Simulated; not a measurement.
**CH₄OS₂W: single points with varied inputs**

Aim: run CH₄OS₂W under a spread of inputs, and see what each costs and gives.

Program: an electronic-structure code, Gaussian basis. Level of theory: the settings change from run to run. These are calculated values, not measurements.

**1. The geometry**

The geometry comes from an earlier relaxation with PBE0-D4 in a triple-zeta def2 set; it is a stationary point, not always the lowest conformer. W takes a core potential in def2 sets; no spin-orbit term is included.

SMILES `[CH3][W]([OH])(=[S])=[S]`, 9 atoms, charge 0, spin multiplicity 1.

Atoms are counted from 1 here; the program's logs count them from 0.

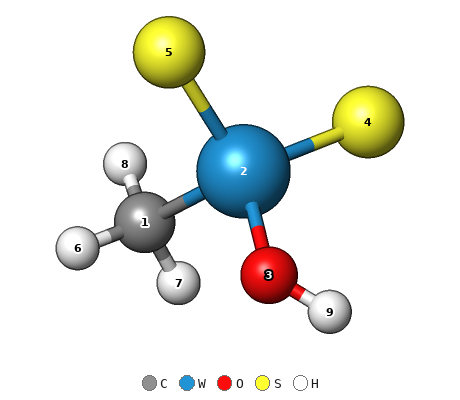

The structure; carbon grey, tungsten blue, oxygen red, sulfur yellow, hydrogen white; atoms are numbered from 1 in the order of the file.

**2. PBE-QIDH/def2-SVP**

Set apart from the defaults: charge +1, multiplicity 2, atoms shaken by 0.08 Å.

in.yaml

```yaml
crystal:
  periodic: [false, false, false]
  atoms:
    - {symbol: C, position_ang: [-1.322195, -0.136319, -0.014897]}
    - {symbol: W, position_ang: [0.633909, 0.309804, -0.269990]}
    - {symbol: O, position_ang: [1.710819, -0.499964, 1.079798]}
    - {symbol: S, position_ang: [1.125820, -0.583353, -2.129664]}
    - {symbol: S, position_ang: [1.037907, 2.477144, -0.194592]}
    - {symbol: H, position_ang: [-1.563134, 0.341593, 1.063454]}
    - {symbol: H, position_ang: [-1.612207, -1.106989, 0.143111]}
    - {symbol: H, position_ang: [-1.931560, 0.399153, -0.803617]}
    - {symbol: H, position_ang: [2.094019, -1.287710, 1.180718]}
basis:
  gaussian: {orbitals: def2-SVP}
total_charge: 1
magnetization: {spin_polarized: true, initial_magnetization: 1}
hamiltonian: {xc: {name: PBE-QIDH}}
```

Started as:

```bash
> dft run in.yaml --threads 4 --pin off --events-out ev --progress --plain --max-ram 10444MiB
```

Output:

```text
Functional definition: PBE-QIDH
  name "PBE-QIDH"
  cite "Brémond, Sancho-García, Pérez-Jiménez & Adamo, J. Chem. Phys. 141, 031101 (2014) doi:10.1063/1.4890314"
  cite "Perdew, Burke & Ernzerhof, Phys. Rev. Lett. 77, 3865 (1996) doi:10.1103/PhysRevLett.77.3865"
  parameter a = 3^(-1/3)
  parameter c = 1/3
  exchange = (1 - a)*pbe_x + a*exact_x
  correlation = (1 - c)*pbe_c + c*(mp2_os + mp2_ss)
1114 factors; integrals over basis functions are off by at most 1.1e-3 eV
mean field evaluation 1: about -26590.3992 eV, gradient 4.3e1 eV
mean field evaluation 2: about -26590.4090 eV, gradient 4.3e1 eV
mean field evaluation 4: about -26597.6309 eV, gradient 1.1e1 eV
mean field evaluation 8: about -26598.2565 eV, gradient 5.0e-1 eV
mean field evaluation 16: about -26598.2747 eV, gradient 2.8e-2 eV
mean field evaluation 32: about -26598.2748 eV, gradient 9.3e-4 eV
mean field evaluation 64: about -26598.2340 eV, gradient 8.3e-1 eV
mean field -26598.27482497 eV, -977.4685708594 hartree, gradient 9.6e-6 eV, S^2 0.945131; 4 other end points of the search recorded, 0 dependent functions left out
12 core orbitals not correlated: weight in the atoms' cores, before any rotation towards them, 1.000 or more for the frozen orbitals, at most 0.000 for the correlated occupied ones
reference -26598.27484235 eV, -977.4685714982 hartree; 20, 19 occupied and 84, 85 virtual orbitals, 1114 factors
second order -29.78651063 eV of doubles, -0.00000000 eV of singles
Total energy: -26608.20367923 eV, -977.8334495234 hartree
```

It took 8 s on 4 threads of Arm Neoverse V2, shared host.

⟨S²⟩ 0.945. The spin excess of 0.20 shows a contaminated determinant.

**3. RPBE/ANO-RCC-VTZP**

Set apart from the defaults: coordinates scaled by 0.92.

in.yaml

```yaml
crystal:
  periodic: [false, false, false]
  atoms:
    - {symbol: C, position_ang: [-1.241682, -0.031763, 0.049080]}
    - {symbol: W, position_ang: [0.644553, 0.262424, -0.234094]}
    - {symbol: O, position_ang: [1.487662, -0.436156, 1.088850]}
    - {symbol: S, position_ang: [1.029086, -0.564795, -1.958529]}
    - {symbol: S, position_ang: [0.839436, 2.204785, -0.309716]}
    - {symbol: H, position_ang: [-1.507142, 0.386558, 0.925623]}
    - {symbol: H, position_ang: [-1.425930, -1.021136, 0.073469]}
    - {symbol: H, position_ang: [-1.787402, 0.382119, -0.685465]}
    - {symbol: H, position_ang: [1.961411, -1.182025, 1.050773]}
basis:
  gaussian: {orbitals: ANO-RCC-VTZP}
hamiltonian: {xc: {name: RPBE}}
output: {forces: true}
```

Same command.

Output (excerpt; [...] marks lines left out):

```text
Functional definition: RPBE
  name "RPBE"
  cite "Hammer, Hansen & Nørskov, Phys. Rev. B 59, 7413 (1999) doi:10.1103/PhysRevB.59.7413"
  cite "Perdew, Burke & Ernzerhof, Phys. Rev. Lett. 77, 3865 (1996) doi:10.1103/PhysRevLett.77.3865"
[...]
2313 factors; their error is unknown
[...]
mean field -464241.77022248 eV, -17060.5703813024 hartree, gradient 3.5e-5 eV, S^2 0.000000; 0 other end points of the search recorded, 0 dependent functions left out
[...]
reference -464241.77029199 eV, -17060.5703838566 hartree; 62, 62 occupied and 226, 226 virtual orbitals, 2313 factors
Total energy: -464241.77029199 eV, -17060.5703838566 hartree
Relativity: scalar
Atom 0 at    -1.241682    -0.031763     0.049080 Å, force    -0.427578    -0.099356     0.075041 eV/Å
Atom 1 at     0.644553     0.262424    -0.234094 Å, force    -2.321343    -0.865571     1.333327 eV/Å
Atom 2 at     1.487662    -0.436156     1.088850 Å, force     0.985565     1.344750     6.052702 eV/Å
Atom 3 at     1.029086    -0.564795    -1.958529 Å, force     1.866973    -3.781878    -7.888850 eV/Å
Atom 4 at     0.839436     2.204785    -0.309716 Å, force     0.985663     8.847534    -0.342291 eV/Å
Atom 5 at    -1.507142     0.386558     0.925623 Å, force    -1.142073     1.619775     3.400306 eV/Å
Atom 6 at    -1.425930    -1.021136     0.073469 Å, force    -0.829225    -3.851140     0.093780 eV/Å
Atom 7 at    -1.787402     0.382119    -0.685465 Å, force    -2.275020     1.587054    -2.835273 eV/Å
Atom 8 at     1.961411    -1.182025     1.050773 Å, force     3.157037    -4.801168     0.111258 eV/Å
Dipole moment:    -0.093295    -0.511998     0.395962 e Å
```

Wall time 13 s (4 threads of Arm Neoverse V2, shared host); peak memory 0.99 GiB.

Largest force 8.946 eV/Å, dipole 3.14 D.

**4. RPBE/def2-mTZVP**

Options: atoms shaken by 0.03 Å, high accuracy.

in.yaml

```yaml
crystal:
  periodic: [false, false, false]
  atoms:
    - {symbol: C, position_ang: [-1.430106, 0.015145, 0.021884]}
    - {symbol: W, position_ang: [0.746670, 0.278463, -0.318404]}
    - {symbol: O, position_ang: [1.615380, -0.452590, 1.153700]}
    - {symbol: S, position_ang: [1.129022, -0.633699, -2.107373]}
    - {symbol: S, position_ang: [0.915602, 2.345900, -0.380243]}
    - {symbol: H, position_ang: [-1.639265, 0.392094, 1.026110]}
    - {symbol: H, position_ang: [-1.556373, -1.168686, 0.048154]}
    - {symbol: H, position_ang: [-1.979856, 0.433636, -0.771314]}
    - {symbol: H, position_ang: [2.136886, -1.378970, 1.195799]}
basis:
  gaussian: {orbitals: def2-mTZVP}
hamiltonian: {xc: {name: RPBE}}
accuracy: high
output: {forces: true}
```

Same command.

Output (excerpt; [...] marks lines left out):

```text
Functional definition: RPBE
  name "RPBE"
  cite "Hammer, Hansen & Nørskov, Phys. Rev. B 59, 7413 (1999) doi:10.1103/PhysRevB.59.7413"
  cite "Perdew, Burke & Ernzerhof, Phys. Rev. Lett. 77, 3865 (1996) doi:10.1103/PhysRevLett.77.3865"
[...]
2683 factors; integrals over basis functions are off by at most 1.6e-8 eV
[...]
mean field -26650.69444316 eV, -979.3949562968 hartree, gradient 5.8e-8 eV, S^2 0.000000; 0 other end points of the search recorded, 0 dependent functions left out
[...]
reference -26650.69444729 eV, -979.3949564483 hartree; 32, 32 occupied and 103, 103 virtual orbitals, 2683 factors
Total energy: -26650.69444729 eV, -979.3949564483 hartree
Atom 0 at    -1.430106     0.015145     0.021884 Å, force     2.190338    -3.124465     0.916223 eV/Å
Atom 1 at     0.746670     0.278463    -0.318404 Å, force    -2.624299    -0.784873     3.153132 eV/Å
Atom 2 at     1.615380    -0.452590     1.153700 Å, force     2.202841    -3.162830     1.378309 eV/Å
Atom 3 at     1.129022    -0.633699    -2.107373 Å, force     0.798310    -1.753302    -3.812003 eV/Å
Atom 4 at     0.915602     2.345900    -0.380243 Å, force     0.418853     3.041811    -0.252343 eV/Å
Atom 5 at    -1.639265     0.392094     1.026110 Å, force    -0.304976     0.293198     0.005597 eV/Å
Atom 6 at    -1.556373    -1.168686     0.048154 Å, force    -0.015545     2.092956    -0.136582 eV/Å
Atom 7 at    -1.979856     0.433636    -0.771314 Å, force    -1.090342     0.660883    -0.962915 eV/Å
Atom 8 at     2.136886    -1.378970     1.195799 Å, force    -1.575180     2.736622    -0.289417 eV/Å
Dipole moment:     0.017051    -0.528749     0.346928 e Å
```

It took 6 s on 4 threads of Arm Neoverse V2, shared host.

Largest force 4.271 eV/Å, dipole 3.04 D.

**5. B2GP-PLYP/def2-mTZVPP**

Options: charge +1, multiplicity 2.

in.yaml

```yaml
crystal:
  periodic: [false, false, false]
  atoms:
    - {symbol: C, position_ang: [-1.349655, -0.034525, 0.053348]}
    - {symbol: W, position_ang: [0.700602, 0.285244, -0.254450]}
    - {symbol: O, position_ang: [1.617024, -0.474083, 1.183533]}
    - {symbol: S, position_ang: [1.118571, -0.613908, -2.128836]}
    - {symbol: S, position_ang: [0.912431, 2.396505, -0.336648]}
    - {symbol: H, position_ang: [-1.638198, 0.420171, 1.006112]}
    - {symbol: H, position_ang: [-1.549924, -1.109931, 0.079858]}
    - {symbol: H, position_ang: [-1.942829, 0.415347, -0.745071]}
    - {symbol: H, position_ang: [2.131968, -1.284810, 1.142145]}
basis:
  gaussian: {orbitals: def2-mTZVPP}
total_charge: 1
magnetization: {spin_polarized: true, initial_magnetization: 1}
hamiltonian: {xc: {name: B2GP-PLYP}}
```

Launched as before.

Output (excerpt; [...] marks lines left out):

```text
Functional definition: B2GP-PLYP
  name "B2GP-PLYP"
  cite "Karton, Tarnopolsky, Lamère, Schatz & Martin, J. Phys. Chem. A 112, 12868 (2008) doi:10.1021/jp801805p"
  cite "Becke, Phys. Rev. A 38, 3098 (1988) doi:10.1103/PhysRevA.38.3098"
  cite "Lee, Yang & Parr, Phys. Rev. B 37, 785 (1988) doi:10.1103/PhysRevB.37.785"
[...]
1481 factors; integrals over basis functions are off by at most 7.9e-4 eV
[...]
mean field -26611.52507143 eV, -977.9555084353 hartree, gradient 2.5e-6 eV, S^2 0.906281; 4 other end points of the search recorded, 0 dependent functions left out
12 core orbitals not correlated: weight in the atoms' cores, before any rotation towards them, 1.000 or more for the frozen orbitals, at most 0.000 for the correlated occupied ones
reference -26611.52519684 eV, -977.9555130444 hartree; 20, 19 occupied and 121, 122 virtual orbitals, 1481 factors
second order -31.57690495 eV of doubles, -0.00000000 eV of singles
Total energy: -26622.89288263 eV, -978.3732677916 hartree
```

Run time: 10 s. Hardware: 4 threads of Arm Neoverse V2, shared host; peak memory 0.57 GiB.

⟨S²⟩ 0.906. The spin excess of 0.16 shows a contaminated determinant.

**6. wB97X/def2-TZVP**

Options: a grid of angular degree 47, high accuracy.

in.yaml, as its differences from that of step 5:

```diff
@@ -13,5 +13,4 @@
 basis:
-  gaussian: {orbitals: def2-mTZVPP}
-total_charge: 1
-magnetization: {spin_polarized: true, initial_magnetization: 1}
-hamiltonian: {xc: {name: B2GP-PLYP}}
+  gaussian: {orbitals: def2-TZVP, final_grid: {core_spheres: 20, valence_spheres: 16, degree: 47}}
+hamiltonian: {xc: {name: wB97X}}
+accuracy: high
```

Launched as before.

Output (excerpt; [...] marks lines left out):

```text
Functional definition: wB97X
  name "wB97X"
  cite "Chai & Head-Gordon, J. Chem. Phys. 128, 084106 (2008) doi:10.1063/1.2834918"
  cite "Becke, J. Chem. Phys. 107, 8554 (1997) doi:10.1063/1.475007"
[...]
  # The coefficients of nought are those of the uniform gas.
[...]
      + exact_x_lr(omega)
[...]
      + integral(e_c_pw_opposite_spin*poly(b97_u_opposite, 1, cos1, cos2, cos3, cos4))
3535 factors; integrals over basis functions are off by at most 6.4e-9 eV
525 factors; integrals over basis functions are off by at most 2.5e-9 eV
[...]
mean field -26651.06396428 eV, -979.4085359473 hartree, gradient 5.7e-8 eV, S^2 0.000000; 0 other end points of the search recorded, 0 dependent functions left out
reference -26651.06396088 eV, -979.4085358223 hartree; 32, 32 occupied and 168, 168 virtual orbitals, 3535 factors
Total energy: -26651.06396088 eV, -979.4085358223 hartree
```

It took 12 s on 4 threads of Arm Neoverse V2, shared host; peak memory 1.3 GiB.

(Part 1 of 2 ends here.)
